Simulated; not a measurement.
# Atoms in PtI₃

PtI₃, monoclinic, space group C2/c (No. 15); a = 6.982 Å, b = 12.248 Å, c = 13.463 Å and β = 101.5°. Cell and atoms were relaxed with r²SCAN.

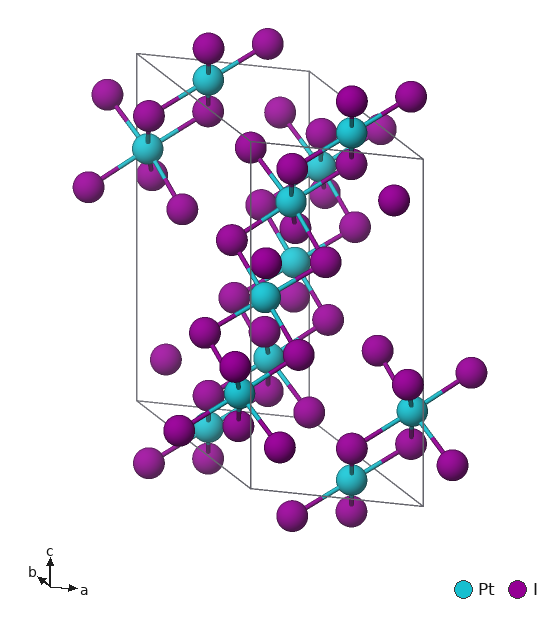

The frame is the conventional cell. Atoms beyond the cell are drawn where they complete the neighbours of those inside.

Of the 8 Pt atoms in the cell, 4 have six I neighbours, 2.67–2.77 Å away, at the corners of an octahedron. The other 4 have four I neighbours, 2.63 Å away, in a flat square. The bonds drawn link the atoms into chains.

The conventional cell holds 8 formula units in 1128.1 Å³, which makes a density of 6.78 g/cm³. The structure is taken as given: this run doesn't tell whether it is the form that the compound takes at room conditions.

The run (cell relaxation, r2SCAN, PtI3, 16 atoms, k-mesh 5×5×2, cutoff 500 eV) took 2.5 min on 4 threads of Intel Xeon 6975P-C (Granite Rapids), shared host.
